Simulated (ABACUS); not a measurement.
## Run report: CdSe, single-point calculation at one volume of an equation of state (part 1 of 2)

System: CdSe (4 atoms in the cell).
Method: Kohn-Sham DFT of a periodic cell, PBEsol, SG15 ONCV 1.2 PBE, no spin polarisation (ABACUS 3.10.1).

The structure derives from an entry of the Crystallography Open Database. It belongs to a series of runs on one base structure; here: volume scaled by 1.02.

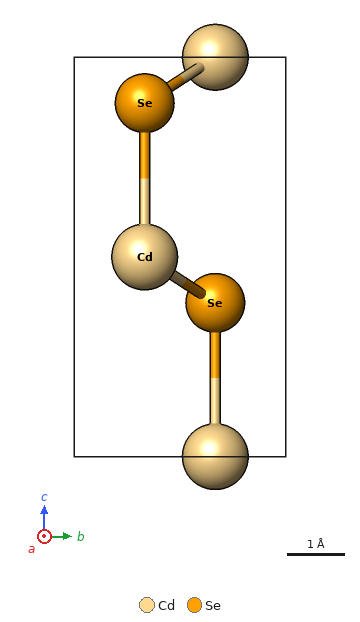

Fig. 1: The structure as given in the input (ball-and-stick view of the cell of the calculation, along the a axis). Near neighbours in the crystal (not all of them lie inside the picture): Cd has 4 Se at 2.63 to 2.72 Å; Se has 4 Cd at 2.63 to 2.72 Å.

Input file
```
INPUT_PARAMETERS
suffix              CdSe
calculation         scf
basis_type          pw
pseudo_dir          ./
symmetry            1
dft_functional      pbesol
ecutwfc             103
pseudo_rcut         10
nspin               1
nbands              32
ks_solver           dav
smearing_method     fd
smearing_sigma      0.00367493
scf_thr             1e-08
scf_nmax            100
mixing_type         broyden
mixing_beta         0.7
cal_force           1
cal_stress          1
kpar                4
```

File STRU
```
ATOMIC_SPECIES
Cd 112.4140 Cd_ONCV_PBE-1.2.upf
Se 78.9710 Se_ONCV_PBE-1.2.upf

LATTICE_CONSTANT
1.8897261246

LATTICE_VECTORS
4.3284776511 0.0000000000 0.0000000000
-2.1642388256 3.7485716056 0.0000000000
0.0000000000 0.0000000000 7.0664914211

ATOMIC_POSITIONS
Cartesian

Cd
0.0
2
2.1642388257 1.2495238684 3.5332457106 1 1 1
-0.0000000002 2.4990477372 0.0000000000 1 1 1

Se
0.0
2
2.1642388257 1.2495238684 6.2538449077 1 1 1
-0.0000000002 2.4990477372 2.7205991971 1 1 1
```

File KPT
```
K_POINTS
0
Gamma
6 6 3 0 0 0
```

Run on 4 threads of Intel Xeon (Sapphire Rapids), 16 GiB of memory available, shared host.

Command:
```bash
OMP_NUM_THREADS=1 mpirun -np 4 abacus > log
```

Output
```
ABACUS v3.10.1

               Atomic-orbital Based Ab-initio Computation at UStc

 ------------------------------------------------------------------------------------

 READING GENERAL INFORMATION
                           global_out_dir = OUT.CdSe/
                           global_in_card = INPUT
                               pseudo_dir = ./
                              orbital_dir =
                                    DSIZE = 4
                                    GSIZE = 1

 READING UNITCELL INFORMATION
                                    ntype = 2
                  lattice constant (Bohr) = 1.88973
              lattice constant (Angstrom) = 1

 READING ATOM TYPE 1
                               atom label = Cd
                      L=0, number of zeta = 1
                      L=1, number of zeta = 1
                      L=2, number of zeta = 1
             number of atom for this type = 2

 READING ATOM TYPE 2
                               atom label = Se
                      L=0, number of zeta = 1
                      L=1, number of zeta = 1
                      L=2, number of zeta = 1
             number of atom for this type = 2

                        TOTAL ATOM NUMBER = 4
CARTESIAN COORDINATES ( UNIT =       1.889726124600 Bohr ).
    atom                   x                   y                   z     mag                  vx                  vy                  vz
tauc_Cd1            2.1642388257        1.2495238684        3.5332457106  0.0000        0.0000000000        0.0000000000        0.0000000000
tauc_Cd2           -0.0000000002        2.4990477372        0.0000000000  0.0000        0.0000000000        0.0000000000        0.0000000000
tauc_Se1            2.1642388257        1.2495238684        6.2538449077  0.0000        0.0000000000        0.0000000000        0.0000000000
tauc_Se2           -0.0000000002        2.4990477372        2.7205991971  0.0000        0.0000000000        0.0000000000        0.0000000000

                          Volume (Bohr^3) = 773.751
                             Volume (A^3) = 114.658

 Lattice vectors: (Cartesian coordinate: in unit of a_0)
             +4.32848                  +0                  +0
             -2.16424            +3.74857                  +0
                   +0                  +0            +7.06649
 Reciprocal vectors: (Cartesian coordinate: in unit of 2 pi/a_0)
            +0.231028           +0.133384                  -0
                   -0           +0.266768                  -0
                   +0                  -0           +0.141513
 The esolver type has been set to : ksdft_pw

                PAO radial cut off (Bohr) = 10

 Read in pseudopotential file is Cd_ONCV_PBE-1.2.upf
                     pseudopotential type = NC
          exchange-correlation functional = PBE
                 nonlocal core correction = 0
                        valence electrons = 20
                                     lmax = 2
                           number of zeta = 0
                     number of projectors = 6
                           L of projector = 0
                           L of projector = 0
                           L of projector = 1
                           L of projector = 1
                           L of projector = 2
                           L of projector = 2
 XC functional updated to : pbesol
          exchange-correlation functional = PBESOL
                PAO radial cut off (Bohr) = 10

 Read in pseudopotential file is Se_ONCV_PBE-1.2.upf
                     pseudopotential type = NC
          exchange-correlation functional = PBE
                 nonlocal core correction = 0
                        valence electrons = 6
                                     lmax = 2
                           number of zeta = 0
                     number of projectors = 6
                           L of projector = 0
                           L of projector = 0
                           L of projector = 1
                           L of projector = 1
                           L of projector = 2
                           L of projector = 2
 XC functional updated to : pbesol
          exchange-correlation functional = PBESOL
     initial pseudo atomic orbital number = 0

 SETUP THE ELECTRONS NUMBER
            electron number of element Cd = 20
      total electron number of element Cd = 40
            electron number of element Se = 6
      total electron number of element Se = 12
            AUTOSET number of electrons:  = 52
                           occupied bands = 26
                                   NBANDS = 32
                                   NLOCAL = 36

%%%%%%%%%%%%%%%%%%%%%%%%%%%%%%%%%%%%%%%%%%%%%%%%%%%%%%%%%%%%%%%%%%%%%%%%%%%%%%%%%%%%%%%%%%%%%%%%%%%%%%%%%%
 Warning: the number of valence electrons in pseudopotential > 12 for Cd: [Kr] 4d10 5s2
 Pseudopotentials with additional electrons can yield (more) accurate outcomes, but may be less efficient.
 If you're confident that your chosen pseudopotential is appropriate, you can safely ignore this warning.
%%%%%%%%%%%%%%%%%%%%%%%%%%%%%%%%%%%%%%%%%%%%%%%%%%%%%%%%%%%%%%%%%%%%%%%%%%%%%%%%%%%%%%%%%%%%%%%%%%%%%%%%%%

 SETUP THE PLANE WAVE BASIS
 energy cutoff for charge/potential (unit:Ry) = 412
            fft grid for charge/potential = [ 54, 54, 90 ]
                        fft grid division = [ 1, 1, 1 ]
        big fft grid for charge/potential = [ 54, 54, 90 ]
                                     nbxx = 262440
                                     nrxx = 262440

 SETUP PLANE WAVES FOR CHARGE/POTENTIAL
                    number of plane waves = 109317
                         number of sticks = 1903

 PARALLEL PW FOR CHARGE/POTENTIAL
     PROC   COLUMNS(POT)             PW
        1           1903         109317
 --------------- sum -------------------
        1           1903         109317
                            number of |g| = 4692
                                  max |g| = 37.2511
                                  min |g| = 0

----------- Double Check Mixing Parameters Begin ------------
mixing_type: broyden
mixing_beta: 0.7
mixing_gg0: 1
mixing_gg0_min: 0.1
mixing_ndim: 8
----------- Double Check Mixing Parameters End ------------

 LATTICE VECTORS: (CARTESIAN COORDINATE: IN UNIT OF A0)
             +4.32848                  +0                  +0
             -2.16424            +3.74857                  +0
                   +0                  +0            +7.06649
                       right hand lattice = 1
                                   NORM_A = 4.32848
                                   NORM_B = 4.32848
                                   NORM_C = 7.06649
                           ALPHA (DEGREE) = 90
                           BETA  (DEGREE) = 90
                           GAMMA (DEGREE) = 120

 The lattice vectors have been changed (STRU_SIMPLE.cif)

(for optimal symmetric configuration:)
                             BRAVAIS TYPE = 4
                     BRAVAIS LATTICE NAME = 04. Hexagonal cell
                                    ibrav = 4
                                    IBRAV = 4
                                  BRAVAIS = HEXAGONAL CELL
                       LATTICE CONSTANT A = 4.32848
                                C/A RATIO = 1.63256
Original cell was already a primitive cell.
                        ROTATION MATRICES = 24
              PURE POINT GROUP OPERATIONS = 6
                   SPACE GROUP OPERATIONS = 12
                                       C2 = 0
                                       C3 = 2
                                       C4 = 0
                                       C6 = 0
                                       S1 = 3
                                       S3 = 0
                                       S4 = 0
                                       S6 = 0
                              POINT GROUP = C_3v
                                       C2 = 1
                                       C3 = 2
                                       C4 = 0
                                       C6 = 2
                                       S1 = 6
                                       S3 = 0
                                       S4 = 0
                                       S6 = 0
               POINT GROUP IN SPACE GROUP = C_6v

 SETUP K-POINTS
                                    nspin = 1
                   Input type of k points = Monkhorst-Pack(Gamma)
                                   nkstot = 108
                       right hand lattice = 1
(for reciprocal lattice: )
                             BRAVAIS TYPE = 4
                     BRAVAIS LATTICE NAME = 04. Hexagonal cell
                                    ibrav = 4
                       right hand lattice = 1
(for k-lattice: )
                             BRAVAIS TYPE = 4
                     BRAVAIS LATTICE NAME = 04. Hexagonal cell
                                    ibrav = 4
                       right hand lattice = 1
                        ROTATION MATRICES = 24
                               nkstot_ibz = 14
K-POINTS REDUCTION ACCORDING TO SYMMETRY
     IBZ    DIRECT_X    DIRECT_Y    DIRECT_Z  WEIGHT  ibz2bz
       1  0.00000000  0.00000000  0.00000000  0.0093       0
       2 -0.16666667  0.16666667  0.00000000  0.0556       1
       3 -0.33333333  0.33333333  0.00000000  0.0556       2
       4  0.50000000  0.50000000  0.00000000  0.0278       3
       5 -0.16666667  0.33333333  0.00000000  0.0556       7
       6  0.50000000  0.33333333  0.00000000  0.1111       8
       7  0.33333333  0.33333333  0.00000000  0.0185      14
       8  0.00000000  0.00000000  0.33333333  0.0185      36
       9 -0.16666667  0.16666667  0.33333333  0.1111      37
      10 -0.33333333  0.33333333  0.33333333  0.1111      38
      11  0.50000000  0.50000000  0.33333333  0.0556      39
      12 -0.16666667  0.33333333  0.33333333  0.1111      43
      13  0.50000000  0.33333333  0.33333333  0.2222      44
      14  0.33333333  0.33333333  0.33333333  0.0370      50

                               nkstot now = 14
[... K-POINTS DIRECT COORDINATES: 14 rows ...]

           k-point number in this process = 4
       minimum distributed K point number = 3
[... stars of the k points ...]

[... K-POINTS CARTESIAN COORDINATES: 4 rows ...]

[... K-POINTS DIRECT COORDINATES: 4 rows ...]

 SETUP PLANE WAVES FOR WAVE FUNCTIONS
     energy cutoff for wavefunc (unit:Ry) = 103
              fft grid for wave functions = [ 54, 54, 90 ]
                    number of plane waves = 16985
                         number of sticks = 559

 PARALLEL PW FOR WAVE FUNCTIONS
     PROC   COLUMNS(POT)             PW
        1            559          16985
 --------------- sum -------------------
        1            559          16985

 SETUP NONLOCAL PSEUDOPOTENTIALS IN PLANE WAVE BASIS
 Cd non-local projectors:
 projector 1 L=0
 projector 2 L=0
 projector 3 L=1
 projector 4 L=1
 projector 5 L=2
 projector 6 L=2
 Se non-local projectors:
 projector 1 L=0
 projector 2 L=0
 projector 3 L=1
 projector 4 L=1
 projector 5 L=2
 projector 6 L=2
      TOTAL NUMBER OF NONLOCAL PROJECTORS = 72

 Init Non-Local PseudoPotential table :
 Init Non-Local-Pseudopotential done.

                                     npwx = 13669

 -------------------------------------------
 SELF-CONSISTENT
 -------------------------------------------
                                 init_chg = atomic

 PW ALGORITHM --------------- ION=   1  ELEC=   1--------------------------------

 Notice: Threshold on eigenvalues was too large.
 hsover_error=0.52 > DRHO=0.188262
 Origin diag ethr = 0.01
 New diag ethr = 0.000362042

 Density error is 0.178476060021
                          Error Threshold = 0.000362041673901
----------------------------------------------------------
     Energy           Rydberg                 eV
----------------------------------------------------------
 E_KohnSham     -659.0794360991      -8967.2357655752
 E_Harris       -666.6085290657      -9069.6743306915
 E_Fermi        0.5117861613         6.9632079513
----------------------------------------------------------

 PW ALGORITHM --------------- ION=   1  ELEC=   2--------------------------------

 Density error is 0.0239583508701
                          Error Threshold = 0.000343223192349
----------------------------------------------------------
     Energy           Rydberg                 eV
----------------------------------------------------------
 E_KohnSham     -659.1320120922      -8967.9510986593
 E_Harris       -656.5280703330      -8932.5226534740
 E_Fermi        0.5293859107         7.2026648260
----------------------------------------------------------

 PW ALGORITHM --------------- ION=   1  ELEC=   3--------------------------------
```

Hardware: the PBEsol equation of state behind this (4 atoms in its input), on 4 MPI ranks of Intel Xeon Platinum 8488C (Sapphire Rapids). The machine was shared with other jobs.
